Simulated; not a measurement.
# Geometry relaxation of Hf12MoN12Cl2O2 (part 1 of 6)

- system: Hf12MoN12Cl2O2 (slab, 29 atoms in the cell)
- method: DFT PBE+D3(BJ), scalar-relativistic, plane waves, PAW, no spin polarisation

The structure derives from an entry of the Crystallography Open Database. The input holds or restrains some coordinates. Forces given for the steps count only the free coordinates. It belongs to a series of runs on one base structure; here: 1 MoO2Cl2 a cell, donor, over a bridge Hf-N site. Figures and captions count atoms from 1; the log counts them from 0 in places.

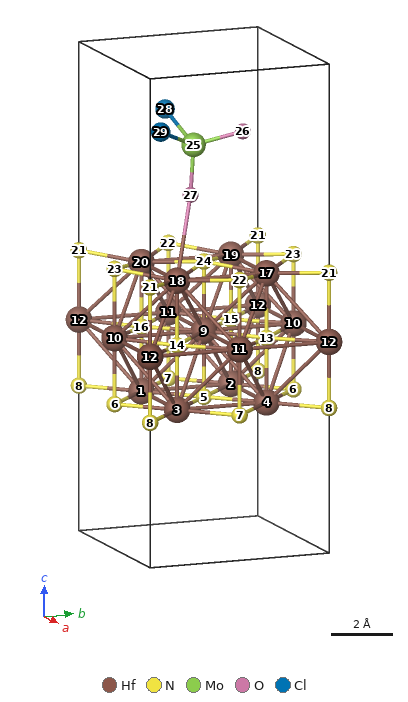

**Figure 1.** The structure as given in the input (ball-and-stick view of the cell of the calculation, with the vacuum cut short, seen slightly off an axis; atoms are numbered from 1 in the order of the input). An atom can appear more than once, as a periodic image.

The input
```yaml
crystal:
  lattice:
    - [6.3878118647, 0.0, 0.0]
    - [0.0, 6.3878118647, 0.0]
    - [0.0, 0.0, 25.0291650865]
  atoms:
    - { symbol: Hf, position: [0.25, 0.25, 0.3196271219] }
    - { symbol: Hf, position: [0.25, 0.75, 0.3196271219] }
    - { symbol: Hf, position: [0.75, 0.25, 0.3196271219] }
    - { symbol: Hf, position: [0.75, 0.75, 0.3196271219] }
    - { symbol: "N", position: [0.5, 0.5, 0.3196271219] }
    - { symbol: "N", position: [0.5, 0.0, 0.3196271219] }
    - { symbol: "N", position: [0.0, 0.5, 0.3196271219] }
    - { symbol: "N", position: [0.0, 0.0, 0.3196271219] }
    - { symbol: Hf, position: [0.5, 0.5, 0.4090390298] }
    - { symbol: Hf, position: [0.5, 0.0, 0.4090390298] }
    - { symbol: Hf, position: [0.0, 0.5, 0.4090390298] }
    - { symbol: Hf, position: [0.0, 0.0, 0.4090390298] }
    - { symbol: "N", position: [0.75, 0.75, 0.4068632543] }
    - { symbol: "N", position: [0.75, 0.25, 0.4068632543] }
    - { symbol: "N", position: [0.25, 0.75, 0.4068632543] }
    - { symbol: "N", position: [0.25, 0.25, 0.4068632543] }
    - { symbol: Hf, position: [0.75, 0.75, 0.4944441904] }
    - { symbol: Hf, position: [0.75, 0.25, 0.4944441904] }
    - { symbol: Hf, position: [0.25, 0.75, 0.4944441904] }
    - { symbol: Hf, position: [0.25, 0.25, 0.4944441904] }
    - { symbol: "N", position: [0.0, 0.0, 0.5029222618] }
    - { symbol: "N", position: [0.0, 0.5, 0.5029222618] }
    - { symbol: "N", position: [0.5, 0.0, 0.5029222618] }
    - { symbol: "N", position: [0.5, 0.5, 0.5029222618] }
    - { symbol: Mo, position: [0.6314181917, 0.3894475244, 0.6698075728] }
    - { symbol: O, position: [0.7352804846, 0.6231451359, 0.6886056429] }
    - { symbol: O, position: [0.625, 0.375, 0.6020066696] }
    - { symbol: Cl, position: [0.3026758485, 0.3610095114, 0.7023815719] }
    - { symbol: Cl, position: [0.8306376329, 0.126387966, 0.7023815719] }
basis:
  ecutwfc: 420
kpoints:
  mp_grid: { grid: [3, 3, 1] }
hamiltonian:
  xc: pbe
  dispersion: d3bj
scf:
  occupations: { method: gaussian, width: 0.1 }
output:
  forces: true
  eigenvalues: true
relax:
  adjacent_minimum: "off"
  f_tol: 0.04
  max_steps: 100
  constraints: [{ sites: [0, 1, 2, 3, 4, 5, 6, 7] }]
efield:
  axis: 3
  dipole_correction: true
  ramp_width: 0.04
```

Launch command:
```bash
dft run input.yaml --threads 4 --pin off --max-ram 10240MiB --backend cpu --events-out ev --progress --plain --runs-dir out
```

Output
```
Engine: dft, aarch64-unknown-linux-gnu
Pseudopotentials: kind: paw
Pseudopotential: Hf, paw, valence charge 26, recommended cutoff 420 eV (normal), Hf.paw
Pseudopotential: N, paw, valence charge 5, recommended cutoff 420 eV (normal), N.paw
Pseudopotential: Mo, paw, valence charge 14, recommended cutoff 420 eV (normal), Mo.paw
Pseudopotential: O, paw, valence charge 6, recommended cutoff 420 eV (normal), O.paw
Pseudopotential: Cl, paw, valence charge 7, recommended cutoff 420 eV (normal), Cl.paw
Functional definition: PBE
  parameter kappa = 0.804
  parameter beta = 0.06672455060314922
  exchange = pbe_x(kappa = kappa, mu = beta*pi^2/3)
  correlation = pbe_c(beta = beta)
Crystal: 29 atoms, lattice volume = 1021.294 Å³
Basis set: ecut = 420 eV, 19983 PW (Γ), exchange–correlation on 90×90×360 points (8 copies of the dense FFT grid, shifted against one another)
Bands: 248, of which v1, the nominal top of the filled ones, is band 206 counted from 1 (205 counted from 0)
Symmetry: 1 space group operations
Space group: P1 (ITA 1), of the structure as read, at distance tolerance 1.0e-4 Å
k-points: 5 of 9 (time reversal used)
Non-local potential: Hf, projectors of the file, l = 0: 3, l = 1: 2, l = 2: 2, l = 3: 3
Non-local potential: N, projectors of the file, l = 0: 2, l = 1: 2, l = 2: 1
Non-local potential: Mo, projectors of the file, l = 0: 3, l = 1: 2, l = 2: 2, l = 3: 1
Non-local potential: O, projectors of the file, l = 0: 2, l = 1: 2, l = 2: 1
Non-local potential: Cl, projectors of the file, l = 0: 2, l = 1: 2, l = 2: 2
PAW form: soft (Blöchl's): semilocal exchange-correlation on the pseudo side does not see the compensation charge
PAW one-centre angular grid: Hf, 590 points (default); XC on 64 Gauss nodes
PAW one-centre angular grid: N, 110 points (default); XC on 64 Gauss nodes
PAW one-centre angular grid: Mo, 590 points (default); XC on 64 Gauss nodes
PAW one-centre angular grid: O, 110 points (default); XC on 64 Gauss nodes
PAW one-centre angular grid: Cl, 110 points (default); XC on 64 Gauss nodes
Initial density: superposition of atomic densities (neutral atoms: chi_scale 0, normalization atom), corrected by the library's trained network
Initial wavefunctions: pseudopotential atomic-orbital guess
Functional: x = pbe(κ = 0.804, μ = 0.2195149727645171), c = pbe(β = 0.06672455060314922)
SCF iter   1: F=—  HF=-201557.232542 eV  |F-HF|=—  |Δ(HF+E_count)|=         —  Δρ=2.14e-2  dr2=3.66e1  ethr=1.77e-3  p=-0.217 e·Å  D=-3.85e-2 V/Å  ΔV_dip=0.96 eV  dr2_dipole=1.84e1  V_vac-E_F(+/−)=3.96/2.99 eV  ⟨swp⟩=7.0  Hψ=5102  notcnv=0  defer=29
efield: sawtooth ramp at fractional position 0.9910 (placed from the atoms, in the widest stretch of the axis that holds none; the zero of the levels goes with the place), width 0.0400; the density the first Hamiltonian is built on has a dipole p = -0.217 e·Å; the dipole correction subtracts the counter field D = -3.85e-2 V/Å, which shifts the + side's vacuum level by +0.96 eV against the − side's; the planar-averaged density in the ramp window peaks in size at 4.7e-5 e/Å³
preconditioner: auto → LDOS  [metal: Δε(μ)=0.057 eV  Ē_g=16.633 eV  σ=0.100 eV  W_gap=0.30  n_scr=246 (ndim 8)  ℏωp=22.7 eV  f_vac=0.595  D(μ)=17.59/eV (n_scr^D=94)  β→1.0]
SCF iter   2: F=—  HF=-201557.797046 eV  |F-HF|=—  |Δ(HF+E_count)|=   5.65e-1  Δρ=2.67e-2  dr2=7.24e0  ethr=1.77e-3  p=-0.536 e·Å  D=-9.49e-2 V/Å  ΔV_dip=2.38 eV  dr2_dipole=1.86e0  V_vac-E_F(+/−)=4.92/2.55 eV  ⟨swp⟩=3.0  Hψ=2480  notcnv=0  defer=154
SCF iter   3: F=—  HF=-201557.195749 eV  |F-HF|=—  |Δ(HF+E_count)|=   6.01e-1  Δρ=1.59e-2  dr2=4.53e0  ethr=1.76e-3  p=-0.785 e·Å  D=-1.39e-1 V/Å  ΔV_dip=3.48 eV  dr2_dipole=2.68e0  V_vac-E_F(+/−)=6.10/2.61 eV  ⟨swp⟩=2.6  Hψ=3309  notcnv=0  defer=162
SCF iter   4: F=—  HF=-201557.678421 eV  |F-HF|=—  |Δ(HF+E_count)|=   4.83e-1  Δρ=1.62e-2  dr2=7.97e0  ethr=1.10e-3  p=-0.734 e·Å  D=-1.30e-1 V/Å  ΔV_dip=3.25 eV  dr2_dipole=2.06e0  V_vac-E_F(+/−)=5.96/2.70 eV  ⟨swp⟩=2.0  Hψ=2448  notcnv=0  defer=158
SCF iter   5: F=—  HF=-201556.887829 eV  |F-HF|=—  |Δ(HF+E_count)|=   7.91e-1  Δρ=6.14e-3  dr2=3.26e0  ethr=1.10e-3  p=-0.732 e·Å  D=-1.30e-1 V/Å  ΔV_dip=3.24 eV  dr2_dipole=2.04e0  V_vac-E_F(+/−)=5.97/2.72 eV  ⟨swp⟩=2.2  Hψ=1834  notcnv=0  defer=158
SCF iter   6: F=—  HF=-201556.772969 eV  |F-HF|=—  |Δ(HF+E_count)|=   1.15e-1  Δρ=5.79e-3  dr2=3.09e0  ethr=7.91e-4  p=-0.692 e·Å  D=-1.23e-1 V/Å  ΔV_dip=3.07 eV  dr2_dipole=1.99e0  V_vac-E_F(+/−)=5.79/2.72 eV  ⟨swp⟩=2.6  Hψ=1452  notcnv=0  defer=146
SCF iter   7: F=—  HF=-201557.473266 eV  |F-HF|=—  |Δ(HF+E_count)|=   7.00e-1  Δρ=7.37e-3  dr2=4.57e0  ethr=7.50e-4  p=-0.928 e·Å  D=-1.64e-1 V/Å  ΔV_dip=4.12 eV  dr2_dipole=2.64e0  V_vac-E_F(+/−)=6.89/2.77 eV  ⟨swp⟩=2.0  Hψ=2689  notcnv=0  defer=155
SCF iter   8: F=—  HF=-201557.613408 eV  |F-HF|=—  |Δ(HF+E_count)|=   1.40e-1  Δρ=7.73e-3  dr2=5.02e0  ethr=7.50e-4  p=-0.971 e·Å  D=-1.72e-1 V/Å  ΔV_dip=4.31 eV  dr2_dipole=2.86e0  V_vac-E_F(+/−)=7.05/2.75 eV  ⟨swp⟩=1.0  Hψ=1430  notcnv=0  defer=157
SCF iter   9: F=—  HF=-201557.904120 eV  |F-HF|=—  |Δ(HF+E_count)|=   2.91e-1  Δρ=7.90e-3  dr2=5.59e0  ethr=7.50e-4  p=-1.071 e·Å  D=-1.90e-1 V/Å  ΔV_dip=4.75 eV  dr2_dipole=3.29e0  V_vac-E_F(+/−)=7.50/2.75 eV  ⟨swp⟩=1.8  Hψ=1109  notcnv=0  defer=157
SCF iter  10: F=—  HF=-201557.655360 eV  |F-HF|=—  |Δ(HF+E_count)|=   2.49e-1  Δρ=7.95e-3  dr2=4.76e0  ethr=7.50e-4  p=-0.988 e·Å  D=-1.75e-1 V/Å  ΔV_dip=4.38 eV  dr2_dipole=2.84e0  V_vac-E_F(+/−)=7.16/2.78 eV  ⟨swp⟩=2.0  Hψ=1466  notcnv=0  defer=157
SCF iter  11: F=—  HF=-201557.479107 eV  |F-HF|=—  |Δ(HF+E_count)|=   1.76e-1  Δρ=1.05e-2  dr2=5.05e0  ethr=7.50e-4  p=-0.921 e·Å  D=-1.63e-1 V/Å  ΔV_dip=4.08 eV  dr2_dipole=2.72e0  V_vac-E_F(+/−)=6.88/2.79 eV  ⟨swp⟩=2.2  Hψ=1895  notcnv=0  defer=157
SCF iter  12: F=—  HF=-201556.451142 eV  |F-HF|=—  |Δ(HF+E_count)|=    1.03e0  Δρ=9.64e-3  dr2=2.42e0  ethr=7.50e-4  p=-0.416 e·Å  D=-7.38e-2 V/Å  ΔV_dip=1.85 eV  dr2_dipole=7.89e-1  V_vac-E_F(+/−)=4.69/2.84 eV  ⟨swp⟩=3.0  Hψ=1728  notcnv=0  defer=151
SCF iter  13: F=—  HF=-201564.470844 eV  |F-HF|=—  |Δ(HF+E_count)|=    8.02e0  Δρ=5.32e-2  dr2=3.11e2  ethr=5.88e-4  p=0.208 e·Å  D=3.68e-2 V/Å  ΔV_dip=-0.92 eV  dr2_dipole=1.49e2  V_vac-E_F(+/−)=2.81/3.73 eV  ⟨swp⟩=2.4  Hψ=2257  notcnv=0  defer=147  recentre
SCF iter  14: F=—  HF=-201557.868094 eV  |F-HF|=—  |Δ(HF+E_count)|=    6.60e0  Δρ=7.52e-3  dr2=5.50e0  ethr=5.88e-4  p=-1.014 e·Å  D=-1.80e-1 V/Å  ΔV_dip=4.50 eV  dr2_dipole=2.84e0  V_vac-E_F(+/−)=7.36/2.86 eV  ⟨swp⟩=3.2  Hψ=2266  notcnv=0  defer=167
SCF iter  15: F=—  HF=-201557.843250 eV  |F-HF|=—  |Δ(HF+E_count)|=   2.48e-2  Δρ=6.97e-3  dr2=5.31e0  ethr=5.88e-4  p=-0.987 e·Å  D=-1.75e-1 V/Å  ΔV_dip=4.38 eV  dr2_dipole=2.64e0  V_vac-E_F(+/−)=7.34/2.97 eV  ⟨swp⟩=2.0  Hψ=1439  notcnv=0  defer=160
SCF iter  16: F=—  HF=-201557.555868 eV  |F-HF|=—  |Δ(HF+E_count)|=   2.87e-1  Δρ=6.57e-3  dr2=4.65e0  ethr=5.88e-4  p=-0.897 e·Å  D=-1.59e-1 V/Å  ΔV_dip=3.98 eV  dr2_dipole=2.31e0  V_vac-E_F(+/−)=6.95/2.98 eV  ⟨swp⟩=1.0  Hψ=1080  notcnv=0  defer=160
SCF iter  17: F=—  HF=-201557.397865 eV  |F-HF|=—  |Δ(HF+E_count)|=   1.58e-1  Δρ=6.32e-3  dr2=4.23e0  ethr=5.88e-4  p=-0.846 e·Å  D=-1.50e-1 V/Å  ΔV_dip=3.75 eV  dr2_dipole=2.12e0  V_vac-E_F(+/−)=6.72/2.97 eV  ⟨swp⟩=1.2  Hψ=1432  notcnv=0  defer=157
SCF iter  18: F=—  HF=-201557.786007 eV  |F-HF|=—  |Δ(HF+E_count)|=   3.88e-1  Δρ=6.83e-3  dr2=5.02e0  ethr=5.88e-4  p=-0.971 e·Å  D=-1.72e-1 V/Å  ΔV_dip=4.31 eV  dr2_dipole=2.55e0  V_vac-E_F(+/−)=7.28/2.97 eV  ⟨swp⟩=1.6  Hψ=1084  notcnv=0  defer=157
SCF iter  19: F=—  HF=-201557.826829 eV  |F-HF|=—  |Δ(HF+E_count)|=   4.08e-2  Δρ=6.91e-3  dr2=5.24e0  ethr=5.88e-4  p=-0.981 e·Å  D=-1.74e-1 V/Å  ΔV_dip=4.35 eV  dr2_dipole=2.64e0  V_vac-E_F(+/−)=7.32/2.97 eV  ⟨swp⟩=1.0  Hψ=1430  notcnv=0  defer=158
SCF iter  20: F=—  HF=-201557.835556 eV  |F-HF|=—  |Δ(HF+E_count)|=   8.73e-3  Δρ=6.87e-3  dr2=5.26e0  ethr=5.88e-4  p=-0.987 e·Å  D=-1.75e-1 V/Å  ΔV_dip=4.38 eV  dr2_dipole=2.67e0  V_vac-E_F(+/−)=7.34/2.97 eV  ⟨swp⟩=1.4  Hψ=1082  notcnv=0  defer=158
SCF iter  21: F=—  HF=-201557.761867 eV  |F-HF|=—  |Δ(HF+E_count)|=   7.37e-2  Δρ=6.72e-3  dr2=5.05e0  ethr=5.88e-4  p=-0.966 e·Å  D=-1.71e-1 V/Å  ΔV_dip=4.28 eV  dr2_dipole=2.58e0  V_vac-E_F(+/−)=7.25/2.97 eV  ⟨swp⟩=1.8  Hψ=1087  notcnv=0  defer=158
SCF iter  22: F=—  HF=-201557.624066 eV  |F-HF|=—  |Δ(HF+E_count)|=   1.38e-1  Δρ=6.81e-3  dr2=4.79e0  ethr=5.88e-4  p=-0.918 e·Å  D=-1.63e-1 V/Å  ΔV_dip=4.07 eV  dr2_dipole=2.48e0  V_vac-E_F(+/−)=7.03/2.96 eV  ⟨swp⟩=1.8  Hψ=1112  notcnv=0  defer=158
SCF iter  23: F=—  HF=-201557.107481 eV  |F-HF|=—  |Δ(HF+E_count)|=   5.17e-1  Δρ=6.37e-3  dr2=3.47e0  ethr=5.88e-4  p=-0.755 e·Å  D=-1.34e-1 V/Å  ΔV_dip=3.35 eV  dr2_dipole=1.88e0  V_vac-E_F(+/−)=6.26/2.91 eV  ⟨swp⟩=1.4  Hψ=1452  notcnv=0  defer=157
SCF iter  24: F=—  HF=-201556.296186 eV  |F-HF|=—  |Δ(HF+E_count)|=   8.11e-1  Δρ=5.78e-3  dr2=1.43e0  ethr=5.88e-4  p=-0.351 e·Å  D=-6.22e-2 V/Å  ΔV_dip=1.56 eV  dr2_dipole=5.45e-1  V_vac-E_F(+/−)=4.64/3.08 eV  ⟨swp⟩=2.0  Hψ=1913  notcnv=0  defer=148
SCF iter  25: F=—  HF=-201564.209697 eV  |F-HF|=—  |Δ(HF+E_count)|=    7.91e0  Δρ=5.25e-2  dr2=3.10e2  ethr=3.46e-4  p=0.277 e·Å  D=4.91e-2 V/Å  ΔV_dip=-1.23 eV  dr2_dipole=1.51e2  V_vac-E_F(+/−)=2.79/4.02 eV  ⟨swp⟩=2.2  Hψ=2248  notcnv=0  defer=155  recentre
SCF iter  26: F=—  HF=-201557.726547 eV  |F-HF|=—  |Δ(HF+E_count)|=    6.48e0  Δρ=6.71e-3  dr2=5.00e0  ethr=3.46e-4  p=-0.950 e·Å  D=-1.68e-1 V/Å  ΔV_dip=4.21 eV  dr2_dipole=2.50e0  V_vac-E_F(+/−)=7.20/2.99 eV  ⟨swp⟩=3.0  Hψ=2305  notcnv=0  defer=167
SCF iter  27: F=—  HF=-201557.919422 eV  |F-HF|=—  |Δ(HF+E_count)|=   1.93e-1  Δρ=7.13e-3  dr2=5.45e0  ethr=3.46e-4  p=-1.003 e·Å  D=-1.78e-1 V/Å  ΔV_dip=4.45 eV  dr2_dipole=2.67e0  V_vac-E_F(+/−)=7.43/2.99 eV  ⟨swp⟩=2.6  Hψ=1444  notcnv=0  defer=160
SCF iter  28: F=—  HF=-201557.632768 eV  |F-HF|=—  |Δ(HF+E_count)|=   2.87e-1  Δρ=6.69e-3  dr2=4.81e0  ethr=3.46e-4  p=-0.918 e·Å  D=-1.63e-1 V/Å  ΔV_dip=4.07 eV  dr2_dipole=2.36e0  V_vac-E_F(+/−)=7.06/2.99 eV  ⟨swp⟩=1.0  Hψ=1080  notcnv=0  defer=160
SCF iter  29: F=—  HF=-201557.796211 eV  |F-HF|=—  |Δ(HF+E_count)|=   1.63e-1  Δρ=6.99e-3  dr2=5.19e0  ethr=3.46e-4  p=-0.964 e·Å  D=-1.71e-1 V/Å  ΔV_dip=4.27 eV  dr2_dipole=2.52e0  V_vac-E_F(+/−)=7.27/2.99 eV  ⟨swp⟩=1.0  Hψ=1430  notcnv=0  defer=160
SCF iter  30: F=—  HF=-201557.812714 eV  |F-HF|=—  |Δ(HF+E_count)|=   1.65e-2  Δρ=6.99e-3  dr2=5.21e0  ethr=3.46e-4  p=-0.969 e·Å  D=-1.72e-1 V/Å  ΔV_dip=4.30 eV  dr2_dipole=2.54e0  V_vac-E_F(+/−)=7.29/2.99 eV  ⟨swp⟩=1.0  Hψ=1080  notcnv=0  defer=160
SCF iter  31: F=—  HF=-201557.871282 eV  |F-HF|=—  |Δ(HF+E_count)|=   5.86e-2  Δρ=7.09e-3  dr2=5.37e0  ethr=2.43e-7  p=-0.986 e·Å  D=-1.75e-1 V/Å  ΔV_dip=4.37 eV  dr2_dipole=2.61e0  V_vac-E_F(+/−)=7.37/2.99 eV  ⟨swp⟩=13.4  Hψ=9033  notcnv=0
Mixer restart at iter 31: flushing history
iteration 31: the SCF's residuals had fallen too slowly under its mixing. It goes on by minimising its free energy, and can end on another state than longer mixing would; under `scf.algorithm: density_mixing` no SCF does so, but by `scf.convergence.dm_fallback`
SCF iter  32: F=—  HF=-201556.341705 eV  |F-HF|=—  |Δ(HF+E_count)|=    1.53e0  Δρ=5.72e-3  dr2=2.45e0  ethr=2.43e-7  p=-0.398 e·Å  D=-7.05e-2 V/Å  ΔV_dip=1.77 eV  dr2_dipole=2.26e-2  V_vac-E_F(+/−)=4.61/2.84 eV  ⟨swp⟩=13.2  Hψ=14013  notcnv=0
SCF iter  33: F=—  HF=-201556.218178 eV  |F-HF|=—  |Δ(HF+E_count)|=   1.24e-1  Δρ=2.07e-3  dr2=6.08e-1  ethr=2.43e-7  p=-0.351 e·Å  D=-6.21e-2 V/Å  ΔV_dip=1.55 eV  dr2_dipole=2.39e-1  V_vac-E_F(+/−)=4.57/3.01 eV  ⟨swp⟩=12.6  Hψ=10158  notcnv=0
SCF iter  34: F=—  HF=-201556.185981 eV  |F-HF|=—  |Δ(HF+E_count)|=   3.22e-2  Δρ=4.51e-4  dr2=1.94e-2  ethr=2.43e-7  p=-0.380 e·Å  D=-6.74e-2 V/Å  ΔV_dip=1.69 eV  dr2_dipole=6.42e-3  V_vac-E_F(+/−)=4.59/2.91 eV  ⟨swp⟩=10.0  Hψ=8895  notcnv=0
SCF iter  35: F=—  HF=-201556.184770 eV  |F-HF|=—  |Δ(HF+E_count)|=   1.21e-3  Δρ=9.96e-5  dr2=7.68e-4  ethr=2.43e-7  p=-0.378 e·Å  D=-6.69e-2 V/Å  ΔV_dip=1.67 eV  dr2_dipole=3.34e-4  V_vac-E_F(+/−)=4.60/2.92 eV  ⟨swp⟩=6.8  Hψ=6489  notcnv=0
SCF iter  36: F=—  HF=-201556.184720 eV  |F-HF|=—  |Δ(HF+E_count)|=   4.96e-5  Δρ=2.74e-5  dr2=3.36e-5  ethr=9.71e-9  p=-0.377 e·Å  D=-6.68e-2 V/Å  ΔV_dip=1.67 eV  dr2_dipole=1.62e-5  V_vac-E_F(+/−)=4.59/2.92 eV  ⟨swp⟩=7.6  Hψ=5466  notcnv=0
SCF iter  37: F=-201556.184717 eV  HF=-201556.184719 eV  |F-HF|=1.75e-6  |Δ(HF+E_count)|=   1.43e-6  Δρ=5.09e-6  dr2=1.51e-6  ethr=8.16e-9  p=-0.377 e·Å  D=-6.69e-2 V/Å  ΔV_dip=1.67 eV  dr2_dipole=2.90e-7  V_vac-E_F(+/−)=4.59/2.92 eV  ⟨swp⟩=4.0  Hψ=4229  notcnv=0
SCF iter  38: F=-201556.184717 eV  HF=-201556.184719 eV  |F-HF|=1.78e-6  |Δ(HF+E_count)|=  3.20e-10  Δρ=5.19e-6  dr2=1.53e-6  ethr=3.66e-10  p=-0.377 e·Å  D=-6.69e-2 V/Å  ΔV_dip=1.67 eV  dr2_dipole=2.94e-7  V_vac-E_F(+/−)=4.59/2.92 eV  ⟨swp⟩=1.4  Hψ=3637  notcnv=0
SCF 1 converged in 38 iterations: F = -201556.184717 eV  dr2 = 1.53e-6
  greatest PAW one-centre occupation: 0.999 electrons in one spin orbital (limit 2), on the Mo atom at site 24 (counted from 0), in its partial waves of l = 0
relax step   1: F+E_penalty+E_count = -201556.18471681 eV  Δ(F+E_penalty+E_count) = +0.000e0 eV  max|allowed force component| = 1.494e0 eV/Å  Δτ_max = 0.0000 Å  (38 SCF iters, dr2 threshold 4.00e-5 eV, accepted)
Initial density: handed on by an earlier stage of this run
Initial wavefunctions: those handed on with the density
iter 1 solved again at ethr=1.27e-4 eV; its pass at ethr=3.10e-3 eV (dr2=5.22e-1 eV) is discarded
```

Timing: the PBE+D3(BJ) relaxation behind this (29 atoms in its input) took 81 min of wall time on 4 threads of Arm Neoverse V1, with a peak memory of 5.8 GiB. The host was shared, and the program was a development build.
